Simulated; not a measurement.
# Relaxation around Ba on the Sn site in BaSnF₆

Ba on the Sn site in BaSnF₆, a crystal with space group R3̄: neutral, in a supercell of 64 atoms. The atoms were relaxed with PBEsol.

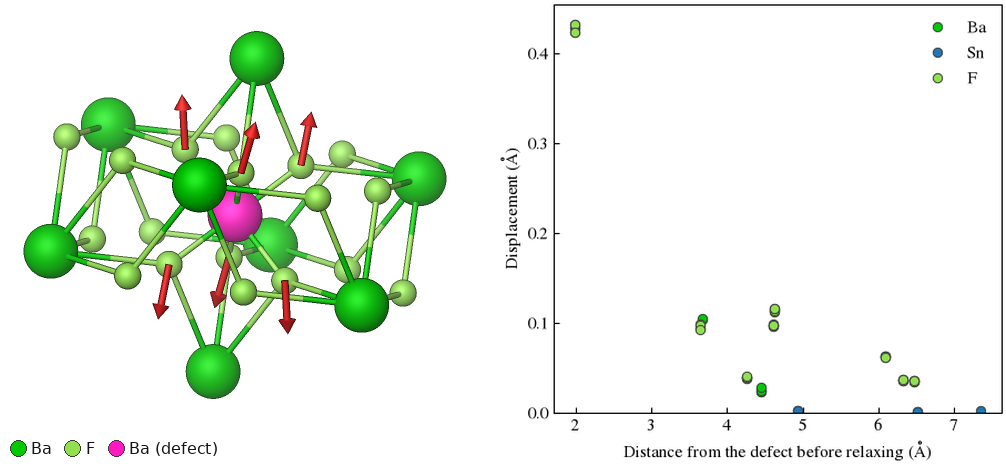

Left: the surroundings of the defect before relaxing, with arrows 3 times as long as the displacements. Right: how far each other atom moves.

The nearest neighbours of the Ba atom are six F. Their distance from it grows from 1.98 to 2.31 Å on average. The largest displacement of another atom is 0.43 Å; beyond 4.9 Å, half the shortest distance between a defect and its periodic image, no atom moves by more than 0.07 Å.

Measured cost: 83 s on 4 threads of Arm Neoverse V2, shared host (relaxation of atoms, PBEsol, Ba9Sn7F48, 64 atoms, k-mesh 1×1×1, cutoff 420 eV).
